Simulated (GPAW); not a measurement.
## BN (F-43m): refractive index against wavelength

The refractive index of BN (F-43m) below the direct gap (8.80 eV on the mesh) is read from one computed spectrum, n = √(Re ε).

It takes space group F-43m (No. 216, cubic). The conventional cell has a = 3.615 Å, b = 3.615 Å, c = 3.615 Å, α = 90.00°, β = 90.00°, γ = 90.00°. Around N on site c lie 4 B at 1.57 Å. B on site a is surrounded by 4 N at 1.57 Å.

Method: GPAW 26.7.0, PBE, RPA, k-mesh 17×17×17, local fields up to 50 eV, Lorentzian half width 0.12 eV.

Launch of the response step: `OMP_NUM_THREADS=1 python df.py`. The run took 17 s, its band step included, on 1 thread of Arm Neoverse V2, with other jobs on the host.

| wavelength (nm) | photon energy E (eV) | n |
| --- | --- | --- |
| 532 | 2.331 | 2.1549 |
| 450 | 2.755 | 2.1672 |
| 405 | 3.061 | 2.1777 |
| 365 | 3.397 | 2.1907 |
| 308 | 4.025 | 2.2202 |
| 266 | 4.661 | 2.2578 |
| 248 | 4.999 | ? |

In the single-oscillator model n² − 1 = E₀E_d/(E₀² − E²), so 1/(n² − 1) = E₀/E_d − E²/(E₀E_d) is linear in E².

Working, on the rows shown:

| x = E² (eV²) | y = 1/(n² − 1) |
| --- | --- |
| 5.43137 | 0.274454 |
| 7.59115 | 0.270507 |
| 9.37179 | 0.26721 |
| 11.5384 | 0.263216 |
| 16.2043 | 0.254499 |
| 21.7255 | 0.244042 |

Means: x̄ = 11.977, ȳ = 0.26232. Σ(x − x̄)(y − ȳ) = -0.3397, Σ(x − x̄)² = 182. Slope = -0.3397 / 182 = -0.001867; intercept = ȳ − slope · x̄ = 0.28468. Turned back into n, the line misses the rows shown by at most 0.0003.

**Question.** Predict the last column of the withheld row from the fit.

**Answer.** At x = 24.994 the line gives y = 0.23802, that is 2.2806. The run gave 2.2817, so the extrapolation is off by 0.0011, 0.8 % of the range in the table.

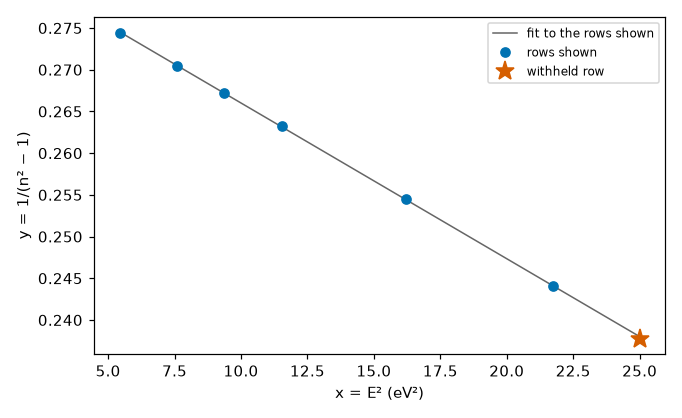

Refitted with all rows, the slope is -0.001876 and the intercept 0.28477. These give E₀ = √(intercept/−slope) = 12.32 eV and E_d = E₀/intercept = 43.3 eV; E₀ is 1.4 times the direct gap. The electronic limit at long wavelengths, without lattice vibrations, is n = √(1 + 1/intercept) = 2.124. Excitons are left out; PBE gaps are as a rule too small. The values come from a sum over the points of one k-mesh and carry its error, which grows as the direct gap shrinks. The local-field cutoff holds few shells of reciprocal vectors for this small cell, so ε∞ can read a few per cent high.
